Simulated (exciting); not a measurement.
# Sr L₃-edge absorption of SrAs2O6, all-electron BSE, part 2 of 3

How far do the exchange and direct terms reshape the Sr L₃ edge of SrAs2O6?

exciting sodium; X-ray absorption, core-level Bethe-Salpeter equation, exchange and statically screened direct term, Tamm-Dancoff, all-electron LAPW+lo LDA.

So far. Step 3 (A richer basis for the empty states): Against the first ground state the total energy moves by -17 meV an atom and the gap by 0.01 eV.

## Step 4: Screening, kernels and BSE for Sr atom 1

The absorber has 6 O at 2.52 Å (distorted octahedral, site symmetry -3m).

input.xml reads:

```
<input>
  <title>SrAs2O6</title>
  <structure speciespath="." autormt="false" epslat="1.0e-5">
    <crystal>
      <basevect>9.2190370076 0.0000000000 0.0000000000</basevect>
      <basevect>-4.6095185038 7.9839202471 0.0000000000</basevect>
      <basevect>0.0000000000 0.0000000000 10.3010368865</basevect>
    </crystal>
    <species speciesfile="Sr.xml" rmt="2.151">
      <atom coord="0.0000000000 0.0000000000 0.0000000000"/>
    </species>
    <species speciesfile="As.xml" rmt="1.955">
      <atom coord="0.6666666667 0.3333333333 0.5000000000"/>
      <atom coord="0.3333333333 0.6666666667 0.5000000000"/>
    </species>
    <species speciesfile="O.xml" rmt="1.418">
      <atom coord="0.6164458800 0.0000000000 0.6905996400"/>
      <atom coord="0.3835541200 0.0000000000 0.3094003600"/>
      <atom coord="0.6164458800 0.6164458800 0.3094003600"/>
      <atom coord="0.3835541200 0.3835541200 0.6905996400"/>
      <atom coord="0.0000000000 0.3835541200 0.3094003600"/>
      <atom coord="0.0000000000 0.6164458800 0.6905996400"/>
    </species>
  </structure>
  <groundstate do="skip" xctype="LDA_PW" ngridk="3 3 3" rgkmax="6.5" gmaxvr="14" nempty="8" swidth="0.001" maxscl="100" epsengy="1e-5"/>
  <xs xstype="BSE" ngridk="3 3 3" ngridq="3 3 3" vkloff="0.097 0.273 0.493" rgkmax="6.5" nempty="47" gqmax="3" lmaxapwwf="5" lmaxemat="3" broad="0.02536" tevout="true">
    <energywindow intv="68.922 70.539" points="439"/>
    <screening screentype="full" nempty="75"/>
    <BSE xas="true" xasspecies="1" xasatom="1" xasedge="L3" bsetype="singlet" nstlxas="1 43"/>
    <qpointset>
      <qpoint>0 0 0</qpoint>
    </qpointset>
    <plan>
      <doonly task="xsgeneigvec"/>
      <doonly task="writepmatxs"/>
      <doonly task="scrgeneigvec"/>
      <doonly task="scrwritepmat"/>
      <doonly task="screen"/>
      <doonly task="scrcoulint"/>
    </plan>
  </xs>
</input>
```

input.xml for the exchange start (cutoff and plan only) reads:

```
  gqmax="2"
  <plan>
    <doonly task="exccoulint"/>
  </plan>
```

input.xml for the last start (plan only) reads:

```
  <plan>
    <doonly task="bse"/>
  </plan>
```

Command:

```bash
$ OMP_NUM_THREADS=1 mpirun -n 2 exciting
$ OMP_NUM_THREADS=1 mpirun -n 2 exciting
$ OMP_NUM_THREADS=2 exciting
```

Numbers of over 12 decimals in the logs are rounded to 6 here.

Output:

```text
| EXCITING SODIUM started for task xsgeneigvec ( 301)                          =
One-shot GS runs for BSE calculations
One-shot GS runs for k+qmt/2 grids
Info(xsgeneigvec): Generating eigenvectors for Q-point      1
Info(xsgeneigvec): Generation of eigenvectors finished
| EXCITING SODIUM started for task writepmatxs ( 320)                          =
Info(writepmatxs): Momentum matrix elements finished
| EXCITING SODIUM started for task scrgeneigvec ( 401)                         =
One-shot GS runs for BSE calculations
One-shot GS runs for k+qmt/2 grids
Info(xsgeneigvec): Generating eigenvectors for Q-point      1
Using screening GS parameters.
Info(xsgeneigvec): Generation of eigenvectors finished
| EXCITING SODIUM started for task scrwritepmat ( 420)                         =
Info(writepmatxs): Momentum matrix elements finished
Info(scrwritepmat): Momentum matrix elements for screening finished
| EXCITING SODIUM started for task screen ( 430)                               =
Info(screenlauncher): Calculating screening for unshifted q-grid.
Info(screenlauncher): Number of q points:       7
Info(screenlauncher): lowest (partially)  unoccupied state:     39
Info(screenlauncher): highest (partially) occupied state  :     38
Info(screenlauncher): number of occupied states considered:   38
Info(screenlauncher): number of unoccupied states considered:   76
Info(screenlauncher): Starting loop over q-points
Info(screenlauncher): Screening for unshifted q-grid finished
Info(screenlauncher): Screening finished
| EXCITING SODIUM started for task scrcoulint ( 440)                           =
Info(scrcoulintlauncher): Setting up screened Coulomb interaction matrix W.
Info(scrcoulintlauncher): Using momentum transfer vectors from list :   1 to  1
Info(scrcoulintlauncher): Calculating screened Coulomb interaction matrix W
Info(scrcoulintlauncher): Momentum transfer list index: iqmt=  1
Info(scrcoulintlauncher): Momentum transfer: vqmtl=   0.000   0.000   0.000
Info(scrcoulintlauncher): Calculating RR block of W
Info(scrcoulint): Inspecting occupations...
Info(setranges_modxs): Number of non-reduced k-points:       27
Info(setranges_modxs): Number of states considered:       86
Info(setranges_modxs): Number of (partially) occupied states:       28
Info(setranges_modxs): Highest (partially) occupied states:       38
Info(setranges_modxs): Number of (partially) unoccupied states:       48
Info(setranges_modxs): Lowest (partially) unoccupied states:       39
Info(scrcoulint): Selecting transitions...
Info(select_transitions): Inspecting transitions in the  band interval:
  lowest occupied state:   7
  highest occupied state:  10
  lowest unoccupied state:  39
  highest unoccupied state:  81
  Opening gap with a scissor of:      0.000/H      0.000/eV
Info(select_transitions): Number of participating transitions:    4644
Info(scrcoulint): Size of file SCCLI will be about     0.166636 GB
Info(scrcoulint): Using q-grid
Info(scrcoulint): Number of reduced q-points:      7
Info(scrcoulint): Number of non-reduced q-points:     27
Info(scrcoulint): Calculating W(G1,G2,qr) fourier coefficients
Info(scrcoulint): Calculating W matrix elements
Info(scrcoulintlauncher): Screened coulomb interaction finished for iqmt=   1
| EXCITING SODIUM started for task exccoulint ( 441)                           =
Info(exccoulintlauncher): Setting up exchange interaction matrix V.
Info(exccoulintlauncher): Using momentum transfer vectors from list :   1 to  1
Info(exccoulintlauncher):Calculating exchange interaction matrix V
Info(exccoulintlauncher): Momentum transfer list index: iqmt=  1
Info(exccoulintlauncher): Momentum transfer: vqmtl=   0.000   0.000   0.000
Info(exccoulintlauncher): Calculating RR block of V
Info(exccoulint): Inspecting occupations...
Info(setranges_modxs): Number of non-reduced k-points:       27
Info(setranges_modxs): Number of states considered:       86
Info(setranges_modxs): Number of (partially) occupied states:       28
Info(setranges_modxs): Highest (partially) occupied states:       38
Info(setranges_modxs): Number of (partially) unoccupied states:       48
Info(setranges_modxs): Lowest (partially) unoccupied states:       39
Info(exccoulint): Selecting transitions...
Info(select_transitions): Inspecting transitions in the  band interval:
  lowest occupied state:   7
  highest occupied state:  10
  lowest unoccupied state:  39
  highest unoccupied state:  81
  Opening gap with a scissor of:      0.000/H      0.000/eV
Info(select_transitions): Number of participating transitions:    4644
Info(exccoulint): Size of file EXCLI will be about     0.166636 GB
Info(exccoulint): Generating plane wave matrix elements for momentum transfer iqmt=   1
  Timing (in seconds)	   :     962.045
Info(exccoulint): Generating V matrix elements
Info(exccoulint): Zeroing Coulomb potential at G+qmt index:  1
Info(exccoulintlauncher): Exchange interaction finished for iqmt=   1
| EXCITING SODIUM started for task bse ( 445)                                  =
Info(bselauncher): Init time:    1.170820
Info(bselauncher): Setting up and diagonalizing BSE Hamiltonian.
Info(bselauncher): Using momentum transfer vectors from list :   1 to  1
Info(bselauncher): Distributing qmt-points over   1 processes.
Info(bselauncher): BSE type: singlet
Info(bselauncher): Momentum transfer list index: iqmt=  1
Info(bselauncher): Momentum transfer: vqmtl=   0.000   0.000   0.000
Info(bse): Inspecting occupations...
Info(setranges_modxs): Number of non-reduced k-points:       27
Info(setranges_modxs): Number of states considered:       86
Info(setranges_modxs): Number of (partially) occupied states:       28
Info(setranges_modxs): Highest (partially) occupied states:       38
Info(setranges_modxs): Number of (partially) unoccupied states:       48
Info(setranges_modxs): Lowest (partially) unoccupied states:       39
Info(select_transitions): Inspecting transitions in the  band interval:
  lowest occupied state:   7
  highest occupied state:  10
  lowest unoccupied state:  39
  highest unoccupied state:  81
  Opening gap with a scissor of:      0.000/H      0.000/eV
Info(select_transitions): Number of participating transitions:    4644
Info(bse): Selecting transitions...
Info(bse):bsegap (eV):  1887.878841
Info(bse): Assembling BSE matrix
  RR/RA blocks of global BSE-Hamiltonian:
  Size of the Hamiltonian:    4644
  Number of k-points:      27
  Distributing matrix to   1 processes
  Local matrix shape   4644 x  4644
Info(bse): max local RAM needed for BSE matrices ~     0.321369 GB
Info(setup_bse_block): Setting up RR part of hamiltonian
Info(setup_bse_block): Singlet spin state
Info(bse): Diagonalizing RR Hamiltonian (TDA)
Info(bse): Invoking Lapack routine ZHEEVR
      4644 eigen solutions found in the interval:
         i1=       1 i2=    4644
Info(bse): Writing excition energies and oscillator strengths to text file.
Info(makespectrum_dist): Making spectrum using formula for coupling with time reversed AR basis.
Info(makespectrum_dist): Using formalism for vanishing momentum transfer.
Info(writederived): Writing quantities derived from the macroscopic dielectric function.
Info(bselauncher): Spectrum finished for iqmt=  1
Info(bselauncher): All done for BSE type singlet
```

The job ended after 34 min (2 MPI ranks of Arm Neoverse V2, shared host).

Wall time by task: xsgeneigvec 59 s, writepmatxs 14 s, scrgeneigvec 59 s, scrwritepmat 11 s, screen 6.5 min, scrcoulint 8.1 min, exccoulint 16 min, bse 80 s.

The Sr L₃ spectrum of Sr atom 1 (energy from the Kohn–Sham onset, core level to the lowest empty state found on the meshes used, 1887.46 eV; the ground-state mesh sets it, and the shifted mesh has its lowest transition 0.42 eV above it; Im ε scaled to the maximum of the singlet run; cut below the end of the band set):

| E (eV) | isotropic | ε ⊥ c | ε ∥ c |
| --- | --- | --- | --- |
| -6.0 | 0.03 | 0.03 | 0.02 |
| -5.0 | 0.04 | 0.04 | 0.04 |
| -4.0 | 0.06 | 0.06 | 0.05 |
| -3.0 | 0.11 | 0.11 | 0.10 |
| -2.0 | 0.26 | 0.28 | 0.22 |
| -1.0 | 0.87 | 0.96 | 0.71 |
| 0.0 | 0.81 | 0.74 | 0.96 |
| 1.0 | 0.76 | 0.73 | 0.81 |
| 2.0 | 0.56 | 0.52 | 0.63 |
| 3.0 | 0.25 | 0.25 | 0.23 |
| 4.0 | 0.17 | 0.17 | 0.15 |
| 5.0 | 0.12 | 0.13 | 0.10 |
| 6.0 | 0.10 | 0.11 | 0.09 |
| 7.0 | 0.09 | 0.09 | 0.09 |
| 8.0 | 0.10 | 0.10 | 0.10 |
| 9.0 | 0.09 | 0.08 | 0.09 |
| 10.0 | 0.10 | 0.10 | 0.11 |
| 11.0 | 0.14 | 0.16 | 0.11 |
| 12.0 | 0.14 | 0.16 | 0.11 |
| 13.0 | 0.13 | 0.14 | 0.12 |
| 14.0 | 0.11 | 0.10 | 0.12 |
| 15.0 | 0.09 | 0.08 | 0.11 |
| 16.0 | 0.08 | 0.07 | 0.11 |
| 17.0 | 0.09 | 0.08 | 0.11 |
| 18.0 | 0.08 | 0.08 | 0.09 |
| 19.0 | 0.08 | 0.08 | 0.08 |
| 20.0 | 0.08 | 0.08 | 0.08 |

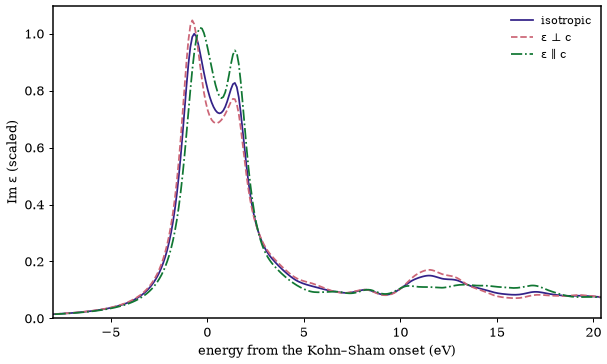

The Sr L₃ edge of Sr atom 1.

Maxima (height): -0.7 eV (1.00), 1.4 eV (0.83) and 11.5 eV (0.15).

The Hamiltonian has 4644 rows. The lowest groups of eigenvalues and the brightest ones, on the scale above (the program counts from the shifted mesh's onset, 0.42 eV higher). Core spinors bring spin-forbidden partners, so dark means forbidden by spin or by symmetry, and the shifted mesh splits states that symmetry would keep together:

| energy (eV) | states within 10 meV | relative strength |
| --- | --- | --- |
| -0.838 | 4 | 1.00 |
| -0.825 | 4 | 0.52 |
| -0.584 | 4 | 0.31 |
| -0.259 | 4 | 0.40 |
| -0.236 | 4 | 0.0056 |
| 0.085 | 4 | 0.081 |
| 1.496 | 8 | 0.27 |
| 1.514 | 5 | 0.85 |
| 1.524 | 3 | 0.26 |

## Step 5: Independent particles

Edit input.xml of step 4 so:

```diff
@@ -28,3 +28,3 @@
     <screening screentype="full" nempty="75"/>
-    <BSE xas="true" xasspecies="1" xasatom="1" xasedge="L3" bsetype="singlet" nstlxas="1 43"/>
+    <BSE xas="true" xasspecies="1" xasatom="1" xasedge="L3" bsetype="IP" nstlxas="1 43"/>
     <qpointset>
@@ -33,8 +33,3 @@
     <plan>
-      <doonly task="xsgeneigvec"/>
-      <doonly task="writepmatxs"/>
-      <doonly task="scrgeneigvec"/>
-      <doonly task="scrwritepmat"/>
-      <doonly task="screen"/>
-      <doonly task="scrcoulint"/>
+      <doonly task="bse"/>
     </plan>
```

Command:

```bash
$ OMP_NUM_THREADS=2 exciting
```

Output:

```text
| EXCITING SODIUM started for task bse ( 445)                                  =
Info(bselauncher): Init time:    1.164814
Info(bselauncher): Setting up and diagonalizing BSE Hamiltonian.
Info(bselauncher): Using momentum transfer vectors from list :   1 to  1
Info(bselauncher): Distributing qmt-points over   1 processes.
Info(bselauncher): BSE type: IP
Info(bselauncher): Momentum transfer list index: iqmt=  1
Info(bselauncher): Momentum transfer: vqmtl=   0.000   0.000   0.000
Info(bse): Inspecting occupations...
Info(setranges_modxs): Number of non-reduced k-points:       27
[...]
highest unoccupied state:  81
  Opening gap with a scissor of:      0.000/H      0.000/eV
Info(select_transitions): Number of participating transitions:    4644
Info(bse): Selecting transitions...
Info(bse):bsegap (eV):  1887.878841
Info(bse): IP requested, nothing much to do
Info(bse): Writing excition energies and oscillator strengths to text file.
Info(makespectrum_dist): Making spectrum using formula for coupling with time reversed AR basis.
Info(makespectrum_dist): Using formalism for vanishing momentum transfer.
Info(writederived): Writing quantities derived from the macroscopic dielectric function.
Info(bselauncher): Spectrum finished for iqmt=  1
Info(bselauncher): All done for BSE type IP
```

Wall time 3 s (2 threads).

Maxima (height): 4.8 eV (0.53), 7.6 eV (0.61) and 15.4 eV (0.25). Against the singlet run the r.m.s. difference is 107 %. Moving the earlier curve by +6.0 eV leaves 41 %. The highest maximum lies at 7.6 eV (0.61), against -0.7 eV (1.00).

## Step 6: Exchange alone

Edit input.xml of step 5 so:

```diff
@@ -28,3 +28,3 @@
     <screening screentype="full" nempty="75"/>
-    <BSE xas="true" xasspecies="1" xasatom="1" xasedge="L3" bsetype="IP" nstlxas="1 43"/>
+    <BSE xas="true" xasspecies="1" xasatom="1" xasedge="L3" bsetype="RPA" nstlxas="1 43"/>
     <qpointset>
```

Command:

```bash
$ OMP_NUM_THREADS=2 exciting
```

Output:

```text
| EXCITING SODIUM started for task bse ( 445)                                  =
Info(bselauncher): Init time:    1.169829
Info(bselauncher): Setting up and diagonalizing BSE Hamiltonian.
Info(bselauncher): Using momentum transfer vectors from list :   1 to  1
Info(bselauncher): Distributing qmt-points over   1 processes.
Info(bselauncher): BSE type: RPA
Info(bselauncher): Momentum transfer list index: iqmt=  1
Info(bselauncher): Momentum transfer: vqmtl=   0.000   0.000   0.000
Info(bse): Inspecting occupations...
Info(setranges_modxs): Number of non-reduced k-points:       27
[...]
Info(setup_bse_block): Setting up RR part of hamiltonian
Info(setup_bse_block): Using RPA approximation
Info(bse): Diagonalizing RR Hamiltonian (TDA)
Info(bse): Invoking Lapack routine ZHEEVR
      4644 eigen solutions found in the interval:
         i1=       1 i2=    4644
Info(bse): Writing excition energies and oscillator strengths to text file.
Info(makespectrum_dist): Making spectrum using formula for coupling with time reversed AR basis.
Info(makespectrum_dist): Using formalism for vanishing momentum transfer.
Info(writederived): Writing quantities derived from the macroscopic dielectric function.
Info(bselauncher): Spectrum finished for iqmt=  1
Info(bselauncher): All done for BSE type RPA
```

Run time: 82 s. Hardware: 2 threads.

Maxima (height): 4.8 eV (0.53), 7.6 eV (0.61) and 15.4 eV (0.25). The spectrum is that of the independent-particle run within 1 %.

## Step 7: Direct term alone

Edit input.xml of step 6 so:

```diff
@@ -28,3 +28,3 @@
     <screening screentype="full" nempty="75"/>
-    <BSE xas="true" xasspecies="1" xasatom="1" xasedge="L3" bsetype="RPA" nstlxas="1 43"/>
+    <BSE xas="true" xasspecies="1" xasatom="1" xasedge="L3" bsetype="triplet" nstlxas="1 43"/>
     <qpointset>
```

Command:

```bash
$ OMP_NUM_THREADS=2 exciting
```

Output:

```text
| EXCITING SODIUM started for task bse ( 445)                                  =
Info(bselauncher): Init time:    1.185630
Info(bselauncher): Setting up and diagonalizing BSE Hamiltonian.
Info(bselauncher): Using momentum transfer vectors from list :   1 to  1
Info(bselauncher): Distributing qmt-points over   1 processes.
Info(bselauncher): BSE type: triplet
Info(bselauncher): Momentum transfer list index: iqmt=  1
Info(bselauncher): Momentum transfer: vqmtl=   0.000   0.000   0.000
Info(bse): Inspecting occupations...
[...]
Info(setup_bse_block): Setting up RR part of hamiltonian
Info(setup_bse_block): Triplet spin state
Info(bse): Diagonalizing RR Hamiltonian (TDA)
Info(bse): Invoking Lapack routine ZHEEVR
      4644 eigen solutions found in the interval:
         i1=       1 i2=    4644
Info(bse): Writing excition energies and oscillator strengths to text file.
Info(makespectrum_dist): Making spectrum using formula for coupling with time reversed AR basis.
Info(makespectrum_dist): Using formalism for vanishing momentum transfer.
Info(writederived): Writing quantities derived from the macroscopic dielectric function.
Info(bselauncher): Spectrum finished for iqmt=  1
Info(bselauncher): All done for BSE type triplet
```

Elapsed: 82 s, on 2 threads.

Maxima (height): -0.7 eV (1.00), 1.4 eV (0.83) and 11.5 eV (0.15). The spectrum is that of the singlet run within 1 %.

## Step 8: Another input

In this try the input is made faulty on purpose, to show what that does.

Edit input.xml of step 7 so:

```diff
@@ -25,6 +25,6 @@
   <groundstate do="skip" xctype="LDA_PW" ngridk="3 3 3" rgkmax="6.5" gmaxvr="14" nempty="8" swidth="0.001" maxscl="100" epsengy="1e-5"/>
-  <xs xstype="BSE" ngridk="3 3 3" ngridq="3 3 3" vkloff="0.097 0.273 0.493" rgkmax="6.5" nempty="47" gqmax="3" lmaxapwwf="5" lmaxemat="3" broad="0.02536" tevout="true">
+  <xs xstype="BSE" ngridk="3 3 3" ngridq="3 3 3" vkloff="0.097 0.273 0.493" rgkmax="6.5" nempty="7" gqmax="3" lmaxapwwf="5" lmaxemat="3" broad="0.02536" tevout="true">
     <energywindow intv="68.922 70.539" points="439"/>
     <screening screentype="full" nempty="75"/>
-    <BSE xas="true" xasspecies="1" xasatom="1" xasedge="L3" bsetype="triplet" nstlxas="1 43"/>
+    <BSE xas="true" xasspecies="1" xasatom="1" xasedge="L3" bsetype="singlet" nstlxas="1 3"/>
     <qpointset>
@@ -33,3 +33,4 @@
     <plan>
-      <doonly task="bse"/>
+      <doonly task="writepmatxs"/>
+      <doonly task="scrcoulint"/>
     </plan>
```

input.xml for the exchange start (cutoff and plan only) reads:

```
  gqmax="2"
  <plan>
    <doonly task="exccoulint"/>
  </plan>
```

input.xml for the last start (plan only) reads:

```
  <plan>
    <doonly task="bse"/>
  </plan>
```

Command:

```bash
$ OMP_NUM_THREADS=1 mpirun -n 2 exciting
$ OMP_NUM_THREADS=1 mpirun -n 2 exciting
$ OMP_NUM_THREADS=2 exciting
```

Output:

```text
| EXCITING SODIUM started for task writepmatxs ( 320)                          =
Info(writepmatxs): Momentum matrix elements finished
| EXCITING SODIUM started for task scrcoulint ( 440)                           =
Info(scrcoulintlauncher): Setting up screened Coulomb interaction matrix W.
Info(scrcoulintlauncher): Using momentum transfer vectors from list :   1 to  1
Info(scrcoulintlauncher): Calculating screened Coulomb interaction matrix W
Info(scrcoulintlauncher): Momentum transfer list index: iqmt=  1
[...]
Info(setup_bse_block): Setting up RR part of hamiltonian
Info(setup_bse_block): Singlet spin state
Info(bse): Diagonalizing RR Hamiltonian (TDA)
Info(bse): Invoking Lapack routine ZHEEVR
       324 eigen solutions found in the interval:
         i1=       1 i2=     324
Info(bse): Writing excition energies and oscillator strengths to text file.
Info(makespectrum_dist): Making spectrum using formula for coupling with time reversed AR basis.
Info(makespectrum_dist): Using formalism for vanishing momentum transfer.
Info(writederived): Writing quantities derived from the macroscopic dielectric function.
Info(bselauncher): Spectrum finished for iqmt=  1
Info(bselauncher): All done for BSE type singlet
```

It took 4 min on 2 MPI ranks.

The input has a fault: far too few conduction bands in the BSE. The spectrum differs from the singlet run by 95 % r.m.s. The highest maximum lies at 2.4 eV (0.10), against -0.7 eV (1.00). The first bright state moves from -0.84 to 0.29 eV. Transitions to the missing bands are absent and can't mix into the lines that are left.

| E (eV) | first run | this run |
| --- | --- | --- |
| -6.0 | 0.03 | 0.00 |
| -5.0 | 0.04 | 0.00 |
| -4.0 | 0.06 | 0.00 |
| -3.0 | 0.11 | 0.00 |
| -2.0 | 0.26 | 0.00 |
| -1.0 | 0.87 | 0.01 |
| 0.0 | 0.81 | 0.03 |
| 1.0 | 0.76 | 0.04 |
| 2.0 | 0.56 | 0.08 |
| 3.0 | 0.25 | 0.07 |
| 4.0 | 0.17 | 0.02 |
| 5.0 | 0.12 | 0.01 |
| 6.0 | 0.10 | 0.00 |
| 7.0 | 0.09 | 0.00 |
| 8.0 | 0.10 | 0.00 |
| 9.0 | 0.09 | 0.00 |
| 10.0 | 0.10 | 0.00 |
| 11.0 | 0.14 | 0.00 |
| 12.0 | 0.14 | 0.00 |
| 13.0 | 0.13 | 0.00 |
| 14.0 | 0.11 | 0.00 |
| 15.0 | 0.09 | 0.00 |
| 16.0 | 0.08 | 0.00 |
| 17.0 | 0.09 | 0.00 |
| 18.0 | 0.08 | 0.00 |
| 19.0 | 0.08 | 0.00 |
| 20.0 | 0.08 | 0.00 |

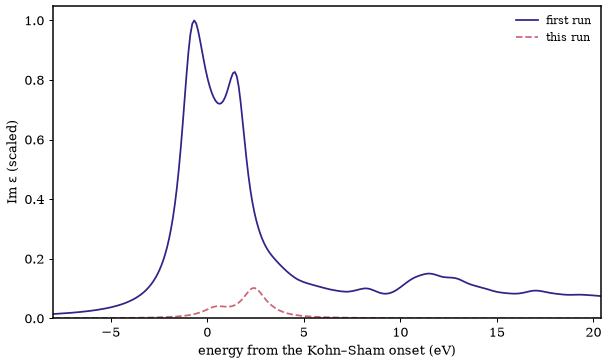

This run beside the first singlet run.

(Continued in part 3 of 3.)

[Banner, clock and machine lines of the logs are left out without a mark of their own.]

[Logs are printed without paths, hosts, clocks, repeated set-up lines and the standing remarks that a program may print on its own settings, such as how far it seeks lower states.]

[Hosts, paths, dates, database ids (printed as entryN), source tags and the programs' standing remarks are cut or masked in the printed files.]
